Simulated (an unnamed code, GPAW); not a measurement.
# Accuracy in the optics of ScF (model structure)

Settings are changed, step by step, from a base run on ScF (model structure). The cell was made here by substitution or stacking, whether or not such a phase is known. It was built so: All Cl replaced by F and La replaced by Sc in the R-3m structure of LaCl. The cell is first relaxed with the unnamed code.

Calculated with GPAW 26.7.0; DFT, LDA, plane-wave PAW (GPAW data sets), scalar-relativistic, RPA, optical limit.

**1. Set-up**

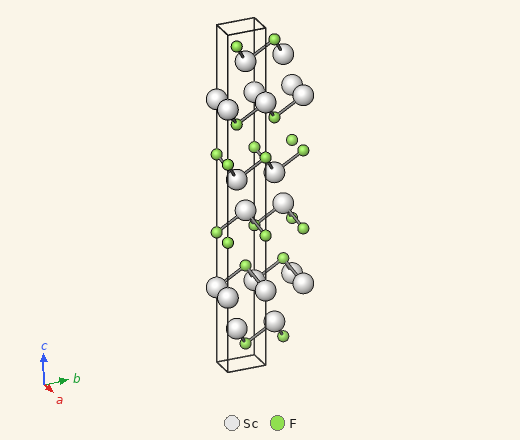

The cell as given, slightly off an axis (scandium white, fluorine green). 1×2×1 cells are drawn. This picture shows the conventional cell, with its axes. Bonds to atoms that aren't drawn are left out. Some periodic images of atoms are drawn too.

**2. Relaxation**

The structure was built or cut out here, so it is relaxed before any spectrum is computed.

This step: DFT, LDA, plane-wave PAW, default files, scalar-relativistic, relaxation (unnamed code).

input.yaml reads:

```yaml
crystal:
  lattice:
    - [1.5613778619, 0.9014619289, 7.00170356]
    - [-1.5613778619, 0.9014619289, 7.00170356]
    - [0.0, -1.8029238578, 7.00170356]
  atoms:
    - { symbol: Sc, position: [0.77899, 0.77899, 0.77899] }
    - { symbol: Sc, position: [0.22101, 0.22101, 0.22101] }
    - { symbol: F, position: [0.6157, 0.6157, 0.6157] }
    - { symbol: F, position: [0.3843, 0.3843, 0.3843] }
kpoints:
  mp_grid: { grid: [8, 8, 8] }
scf:
  occupations: { method: fermi_dirac, width: 0.05 }
hamiltonian:
  xc: lda
output:
  forces: true
  stress: true
relax:
  f_tol: 0.02
  max_steps: 50
  cell: {}
```

Started as:

```sh
> dft run input.yaml --threads 1 --pin off --max-ram 4096MiB --backend cpu --events-out ev --progress --plain --runs-dir out
```

Numbers of over 12 decimals in the logs are rounded to 6 here.

What it wrote:

```text
[...]
cell:  # Å, volume = 57.9622 Å³
    - [1.656694, 0.956493, 6.096343]
    - [-1.656694, 0.956493, 6.096343]
    - [0, -1.912986, 6.096343]
  atoms:
    - { symbol: Sc, position: [0.764621, 0.764621, 0.764621] }
    - { symbol: Sc, position: [0.235379, 0.235379, 0.235379] }
    - { symbol: F, position: [0.621979, 0.621979, 0.621979] }
    - { symbol: F, position: [0.378021, 0.378021, 0.378021] }
[key lines of the parts left out:]
SCF converged after 4 iterations
Free energy (F): -5770.077701 eV
Fermi energy:    10.452874 eV
P = ⅓ Tr σ = 0.0023 GPa (0.023 kbar)
```

It took 58 s on 1 thread of Arm Neoverse V2, shared host; peak memory 0.36 GiB.

Relaxation path:

| step | energy less that of the first step (eV) | largest force component (eV/Å) | pressure (GPa) | volume (Å³) |
| --- | --- | --- | --- | --- |
| 1 | 0.0000 | 2.8100 | 0.41 | 59.13 |
| 2 | -0.3189 | 0.5545 | -3.02 | 62.73 |
| 3 | -0.4116 | 0.3092 | -1.81 | 61.55 |
| 4 | -0.4776 | 0.4005 | 0.35 | 60.10 |
| 5 | -0.5058 | 0.1898 | 0.59 | 58.98 |
| 6 | -0.5230 | 0.0463 | 0.60 | 57.87 |
| 7 | -0.5222 | 0.0375 | -0.33 | 58.29 |
| 8 | -0.5232 | 0.0112 | 0.03 | 58.08 |
| 9* | -0.5396 | 0.0123 | 0.42 | 58.08 |
| 10 | -0.5438 | 0.0328 | 0.50 | 57.58 |
| 11 | -0.5437 | 0.0026 | 0.09 | 57.94 |
| 12 | -0.5435 | 0.0020 | -0.01 | 58.01 |
| 13* | -0.5438 | 0.0016 | 0.00 | 58.01 |
| 14 | -0.5440 | 0.0067 | -0.03 | 57.97 |
| 15 | -0.5441 | 0.0015 | 0.01 | 57.96 |
| 16* | -0.5440 | 0.0015 | 0.00 | 57.96 |

Relaxation steps marked * repeat the geometry before them on a plane-wave basis chosen anew for their cell, so energy and pressure can jump there.

Forces are held to the 12 operations that the run works with; a distortion that breaks them can't arise in this run.

```csv
cell as run,before,after,change
a (Å),7.230,6.389,-11.6 %
b (Å),7.230,6.389,-11.6 %
c (Å),7.230,6.389,-11.6 %
α (°),24.94,30.06,+20.5 %
β (°),24.94,30.06,+20.5 %
γ (°),24.94,30.06,+20.5 %
volume (Å³/atom),14.78,14.49,-2.0 %
```

The atoms that moved most (Å, as changes of fractional coordinates times the final cell):

| atom | dx | dy | dz | length |
| --- | --- | --- | --- | --- |
| Sc1 | 0.000 | 0.000 | -0.263 | 0.263 |
| Sc2 | 0.000 | 0.000 | 0.263 | 0.263 |
| F3 | 0.000 | 0.000 | 0.115 | 0.115 |
| F4 | 0.000 | 0.000 | -0.115 | 0.115 |

The relaxed structure:

```xyz
4
Lattice="1.6567 0.9565 6.0963 -1.6567 0.9565 6.0963 0.0000 -1.9130 6.0963" Properties=species:S:1:pos:R:3 pbc="T T T"
Sc    0.0000    0.0000   13.9842
Sc    0.0000    0.0000    4.3049
F     0.0000    0.0000   11.3754
F     0.0000    0.0000    6.9136
```

The relaxation ends with a largest force component of 0.0015 eV/Å and a pressure of 0.00 GPa.

**3. Ground state**

First the ground state: is it a metal or has it a gap?

This step: DFT, LDA, plane-wave PAW (GPAW data sets), scalar-relativistic, ground state (GPAW 26.7.0).

gs.py reads:

```python
from ase import Atoms
from ase.dft.bandgap import bandgap
from gpaw import GPAW, PW, FermiDirac

atoms = Atoms(['Sc', 'Sc', 'F', 'F'],
              cell=[[1.656694156109, 0.956492816995, 6.096343260800],
                    [-1.656694156109, 0.956492816995, 6.096343260800],
                    [0.000000000000, -1.912985633989, 6.096343260800]],
              scaled_positions=[[0.764621192800, 0.764621192800, 0.764621192800],
                                [0.235378807200, 0.235378807200, 0.235378807200],
                                [0.621978651500, 0.621978651500, 0.621978651500],
                                [0.378021348500, 0.378021348500, 0.378021348500]],
              pbc=[True, True, True])
atoms.calc = GPAW(mode=PW(400), xc='LDA', kpts={'size': (8, 8, 8), 'gamma': True},
                  occupations=FermiDirac(0.05), maxiter=150, txt='gs.txt')
print('energy (eV)', atoms.get_potential_energy())
print('Fermi level (eV)', atoms.calc.get_fermi_level())
print('valence electrons', atoms.calc.get_number_of_electrons())
print('gap (eV)', bandgap(atoms.calc, output=None)[0])
print('direct gap (eV)', bandgap(atoms.calc, direct=True, output=None)[0])
atoms.calc.write('gs.gpw')
```

Started as:

```sh
> OMP_NUM_THREADS=1 python gs.py
```

What it wrote:

```text
__  _  _
 | _ |_)|_||  |
 |__||  | ||/\| - 26.7.0

Versions:
  Python: 3.12.14
  ASE:    3.29.0
  Numpy:  2.5.5
  Scipy:  1.18.1
  Libxc:  7.0.0

Input parameters:
  mode=PW(ecut=400.0),
  kpts=MonkhorstPack(size=(8, 8, 8), gamma=True),
  maxiter=150,
  occupations=Occupations(name='fermi-dirac', width=0.05, fixmagmom=False),
  xc=XC(name='LDA')

Diagonalizing LCAO Hamiltonian
Converting LCAO to pw mode

       Sc

[...]
| band index |      eig [eV] | occ [0-2] |
|          0 |       -42.465 |     2.000 |
|        ... |               |           |
|          9 |       -18.814 |     2.000 |
|         10 |        -2.247 |     2.000 |
[...]
|         24 |         9.473 |     0.000 |
|         25 |        10.455 |     0.000 |

No gap
No difference between direct/indirect transitions

--- standard output ---
energy (eV) -22.918935
Fermi level (eV) 6.922361
valence electrons 36.0
gap (eV) 0.0
direct gap (eV) 0.0
[key lines of the parts left out:]
Converged in 10 steps
Free energy:     -22.939980
dipole moment: (0.000000, 0.000000, 0.000006)  # |e|*Ang
```

Numbers from this step:

- energy: -22.92 eV
- Fermi energy: 6.922 eV
- electrons: 36

There are states at the Fermi level within the smearing, so the occupations stay smeared and the carriers get a Drude term.

**4. Bands for the response**

The response needs many more empty bands than the density does.

This step: DFT, LDA, plane-wave PAW (GPAW data sets), scalar-relativistic, bands at fixed density (GPAW 26.7.0).

nscf.py reads:

```python
from ase.dft.bandgap import bandgap
from gpaw import GPAW, FermiDirac

calc = GPAW('gs.gpw').fixed_density(kpts={'size': (12, 12, 12), 'gamma': True}, nbands=53, convergence={'bands': 47},
                                    occupations=FermiDirac(0.05), txt='nscf.txt')
print('gap (eV)', bandgap(calc, output=None)[0])
print('direct gap (eV)', bandgap(calc, direct=True, output=None)[0])
print('top band over the Fermi level (eV)', min(calc.get_eigenvalues(kpt=k)[46] for k in range(len(calc.get_ibz_k_points()))) - calc.get_fermi_level())
calc.write('full.gpw', mode='all')
```

Started as:

```sh
> OMP_NUM_THREADS=1 python nscf.py
```

What it wrote:

```text
Diagonalizing LCAO Hamiltonian
Converting LCAO to pw mode
convergence criteria:
- Maximum integral of absolute [eigenst]ate change: 4e-08 eV^2 / valence electron
maximum number of iterations: 150

SCF iterations
|iter     |      energy | eigst |  dens |
|iter:   1||             | +2.91 |       |
|iter:   2||             | +2.47 |       |
|iter:   3||             | +1.92 |       |
[...]
|iter:  13||             | -6.34 |       |
|iter:  14||             | -7.08 |       |
|iter:  15||             | -7.63c|       |
SCF steps: 15
  __  _  _
 | _ |_)|_||  |
 |__||  | ||/\| - 26.7.0

Versions:
  Python: 3.12.14
  ASE:    3.29.0
  Numpy:  2.5.5
  Scipy:  1.18.1
  Libxc:  7.0.0

Input parameters:
  mode=PW(ecut=400.0),
  convergence={'bands': 47},
  gpts=array([30, 30, 30]),
  kpts=MonkhorstPack(size=(12, 12, 12), gamma=True),
  maxiter=150,
  nbands=53,
  occupations=Occupations(name='fermi-dirac', width=0.05, fixmagmom=False),
  parallel={},
  xc=XC(name='LDA')

--- standard output ---
gap (eV) 0.0
direct gap (eV) 0.0
top band over the Fermi level (eV) 22.636828
```

**5. Dielectric function, RPA**

Local fields let the induced charge screen the field inside the cell, which as a rule lowers ε, most along directions where the density is uneven.

This step: DFT, LDA, plane-wave PAW (GPAW data sets), scalar-relativistic, RPA, optical limit (GPAW 26.7.0).

df.py reads:

```python
from gpaw.response.df import DielectricFunction

df = DielectricFunction('full.gpw', frequencies={'type': 'nonlinear', 'domega0': 0.03, 'omega2': 8},
                        ecut=30,
                        eta=0.2,
                        nbands=47,
                        rate=0.05,
                        txt='df.txt')
for direction in ['x', 'z']:
    df.get_dielectric_function(xc='RPA', direction=direction, filename=f'df_{direction}.csv')
```

Started as:

```sh
> OMP_NUM_THREADS=1 python df.py
```

What it wrote:

```text
Using integrator: PointIntegrator
NonLinearFrequencyDescriptor(from 0.000 to 77.231 eV, 516 points)
Nonperiodic BCs:  [False False False]
Using integrator: PointIntegrator
NonLinearFrequencyDescriptor(from 0.000 to 77.231 eV, 516 points)
Nonperiodic BCs:  [False False False]
Using integrator: PointIntegrator

Calculating chi0 body with:
    Ground state adapter containing:
    Number of spins: 1
    Number of kpoints: 1728
    Number of irreducible kpoints: 189
    Number of completely occupied states: 16
    Number of partially occupied states: 19

[...]
Integral kind: spectral function wings

Calculating drude chi0 with:
    Number of frequency points:516
    Plasma frequency decay rate: 0.05 eV

    Ground state adapter containing:
    Number of spins: 1
    Number of kpoints: 1728
    Number of irreducible kpoints: 189
    Number of completely occupied states: 16
    Number of partially occupied states: 19

Symmetries of q_c:
    Direct symmetries (Uq -> q): 12
    Indirect symmetries (TUq -> q): 0
In total 12 allowed symmetries.

189 groups of equivalent kpoints. 89.0625% reduction.

Integral kind: intraband
Plasma frequency:
[[2.48+0.j 0.  -0.j 0.  +0.j]
 [0.  +0.j 2.48+0.j 0.  -0.j]
 [0.  +0.j 0.  -0.j 1.87-0.j]]
```

Sum at mesh points, not converged in k. Table of Im ε by photon energy; read off at these points:

```
photon energy (eV)  E ∥ x  E ∥ z
               1.0   1.99   1.07
               2.0   6.98   1.55
               3.0   5.67   1.48
               4.0   3.96   1.67
               5.0   4.36   3.15
               5.5   3.80   4.35
               6.0   2.21   3.23
               7.0   1.08   2.45
               8.0   2.15   2.66
               9.0   2.30   3.93
              10.0   2.29   3.34
              10.4   2.71   2.39
              11.0   2.07   1.61
              12.0   1.45   1.39
              13.0  0.944   1.21
              14.0  0.545  0.991
```

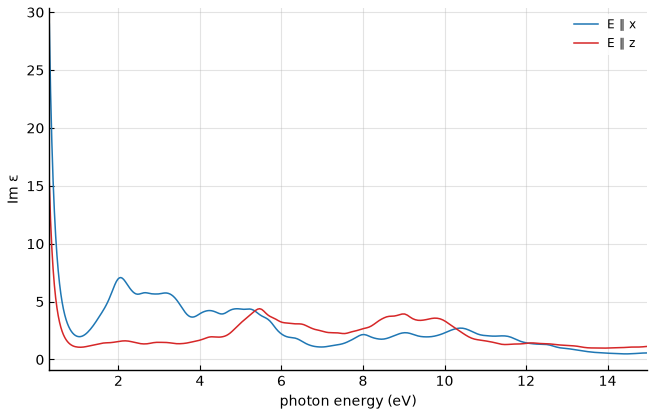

Im ε, plotted against photon energy.

**6. A changed input**

In this try the input is made faulty on purpose, to show what that does.

Changes to df.py since step 5:

```diff
@@ -5,6 +5,6 @@
                         eta=0.2,
-                        nbands=47,
+                        nbands=19,
                         rate=0.05,
                         txt='df.txt')
-for direction in ['x', 'z']:
+for direction in ['x']:
     df.get_dielectric_function(xc='RPA', direction=direction, filename=f'df_{direction}.csv')
```

Started as:

```sh
> OMP_NUM_THREADS=1 python df.py
```

What it wrote:

```text
Using integrator: PointIntegrator
NonLinearFrequencyDescriptor(from 0.000 to 51.018 eV, 468 points)
Nonperiodic BCs:  [False False False]
Using integrator: PointIntegrator
NonLinearFrequencyDescriptor(from 0.000 to 51.018 eV, 468 points)
Nonperiodic BCs:  [False False False]
Using integrator: PointIntegrator

Calculating chi0 body with:
    Ground state adapter containing:
    Number of spins: 1
    Number of kpoints: 1728
    Number of irreducible kpoints: 189
    Number of completely occupied states: 16
    Number of partially occupied states: 19

    Linear response parametrization:
    q_c: [0.0, 0.0, 0.0]
    Number of frequency points: 468
    Planewave cutoff: 30.0
    Number of bands: 19
    Number of planewaves: 29
    Broadening (eta): 0.2

Integrating chi0 body.

Symmetries of q_c:
    Direct symmetries (Uq -> q): 12
    Indirect symmetries (TUq -> q): 0
In total 12 allowed symmetries.

189 groups of equivalent kpoints. 89.0625% reduction.

Integral kind: spectral function

Calculating chi0 optical extensions with:
    Ground state adapter containing:
    Number of spins: 1
    Number of kpoints: 1728
    Number of irreducible kpoints: 189
    Number of completely occupied states: 16
    Number of partially occupied states: 19

    Linear response parametrization:
    Number of frequency points: 468
    Planewave cutoff: 30.0
    Number of bands: 19
    Number of planewaves: 29
    Broadening (eta): 0.2
Integrating chi0 head and wings.

Symmetries of q_c:
    Direct symmetries (Uq -> q): 12
    Indirect symmetries (TUq -> q): 0
In total 12 allowed symmetries.

189 groups of equivalent kpoints. 89.0625% reduction.

Integral kind: spectral function wings

Calculating drude chi0 with:
    Number of frequency points:468
    Plasma frequency decay rate: 0.05 eV

    Ground state adapter containing:
    Number of spins: 1
    Number of kpoints: 1728
    Number of irreducible kpoints: 189
    Number of completely occupied states: 16
    Number of partially occupied states: 19

Symmetries of q_c:
    Direct symmetries (Uq -> q): 12
    Indirect symmetries (TUq -> q): 0
In total 12 allowed symmetries.

189 groups of equivalent kpoints. 89.0625% reduction.

Integral kind: intraband
Plasma frequency:
[[2.48+0.j 0.  -0.j 0.  +0.j]
 [0.  +0.j 2.48+0.j 0.  -0.j]
 [0.  +0.j 0.  -0.j 1.87-0.j]]
```

The run finished. A setting was moved off its sound value on purpose, so it serves as a test and not as the result.

The fault put into the input: too few bands in the response.

The base run's input doesn't have this fault.

The runs together. The Im ε by photon energy; read off at these points:

```csv
photon energy (eV),sound run,this run
1.0,1.99,1.24
2.0,6.98,0.332
3.0,5.67,0.103
4.0,3.96,0.0367
5.0,4.36,0.0200
6.0,2.21,0.0260
7.0,1.08,0.109
8.0,2.15,0.742
9.0,2.30,0.467
10.0,2.29,0.0948
10.4,2.71,0.0445
11.0,2.07,0.0188
12.0,1.45,0.00860
13.0,0.944,0.00520
14.0,0.545,0.00358
```

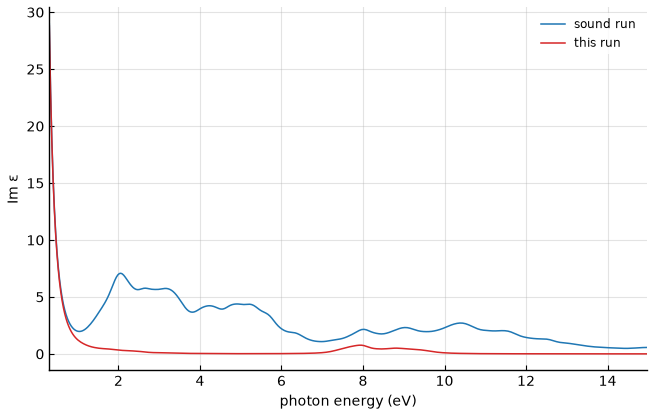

Im ε, plotted against photon energy.

**7. Fewer bands**

The geometry of step 5 again, with the band count changed.

How many empty bands does the window need?

Changes to df.py since step 6:

```diff
@@ -5,3 +5,3 @@
                         eta=0.2,
-                        nbands=19,
+                        nbands=27,
                         rate=0.05,
```

Started as:

```sh
> OMP_NUM_THREADS=1 python df.py
```

What it wrote:

```text
Using integrator: PointIntegrator
NonLinearFrequencyDescriptor(from 0.000 to 56.600 eV, 481 points)
Nonperiodic BCs:  [False False False]
Using integrator: PointIntegrator
NonLinearFrequencyDescriptor(from 0.000 to 56.600 eV, 481 points)
Nonperiodic BCs:  [False False False]
Using integrator: PointIntegrator

Calculating chi0 body with:
    Ground state adapter containing:
    Number of spins: 1
    Number of kpoints: 1728
    Number of irreducible kpoints: 189
    Number of completely occupied states: 16
    Number of partially occupied states: 19

[...]
Integral kind: spectral function wings

Calculating drude chi0 with:
    Number of frequency points:481
    Plasma frequency decay rate: 0.05 eV

    Ground state adapter containing:
    Number of spins: 1
    Number of kpoints: 1728
    Number of irreducible kpoints: 189
    Number of completely occupied states: 16
    Number of partially occupied states: 19

Symmetries of q_c:
    Direct symmetries (Uq -> q): 12
    Indirect symmetries (TUq -> q): 0
In total 12 allowed symmetries.

189 groups of equivalent kpoints. 89.0625% reduction.

Integral kind: intraband
Plasma frequency:
[[2.48+0.j 0.  -0.j 0.  +0.j]
 [0.  +0.j 2.48+0.j 0.  -0.j]
 [0.  +0.j 0.  -0.j 1.87-0.j]]
```

Numbers from this step:

```
centre of weight of the strongest loss peak in the window : 6.936 eV
```

The runs together. Im ε against photon energy; read off at these points:

```csv
photon energy (eV),base run,fewer bands
0.50,8.67,8.69
1.00,1.99,1.97
1.50,3.54,3.48
2.00,6.98,6.90
2.50,5.65,5.68
3.00,5.67,5.72
3.50,4.79,4.78
4.00,3.96,3.96
4.50,3.95,3.95
4.89,4.38,4.35
5.00,4.36,4.31
5.50,3.80,3.61
6.00,2.21,1.65
6.50,1.58,0.858
7.00,1.08,0.414
7.50,1.36,0.626
8.00,2.15,0.842
8.50,1.77,0.649
9.00,2.30,1.22
9.50,1.96,1.22
10.00,2.29,1.82
10.38,2.71,2.47
10.50,2.66,2.44
11.00,2.07,-
11.50,2.03,-
12.00,1.45,-
12.50,1.30,-
13.00,0.944,-
13.50,0.685,-
14.00,0.545,-
14.50,0.486,-
```

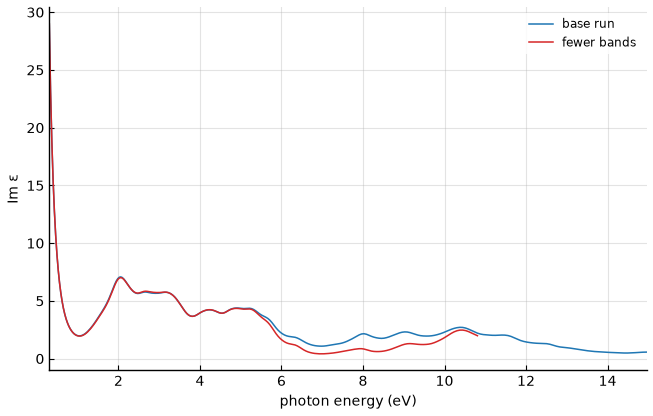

Im ε, plotted against photon energy.

**8. Results**

**Reading.** The carriers' damping of 0.05 eV is typed, not computed; it shapes the response at the lowest energies. In this version of GPAW the matrix elements of the optical limit are incomplete, which can lower ε − 1 by up to a tenth where first-row anions or d states rule, and shift it by more in d metals. GPAW's carrier term has the form −ωp²/(ω + i·rate)², which damps like twice the rate and fails at low energy, so the curves leave the lowest energies out. In the base run the sum runs over mesh points 0.18 Å⁻¹ apart with no interpolation, so peaks are partly noise of the mesh, and the Drude plasma energy, a sum over the Fermi surface, isn't converged.

[Machine, clock and banner lines and Python warnings are left out of the logs.]

[Logs are printed without paths, hosts, clocks, repeated set-up lines and the standing remarks that a program may print on its own settings, such as how far it seeks lower states.]

[Hosts, paths, dates, database ids (printed as entryN), source tags and the programs' standing remarks are cut or masked in the printed files.]
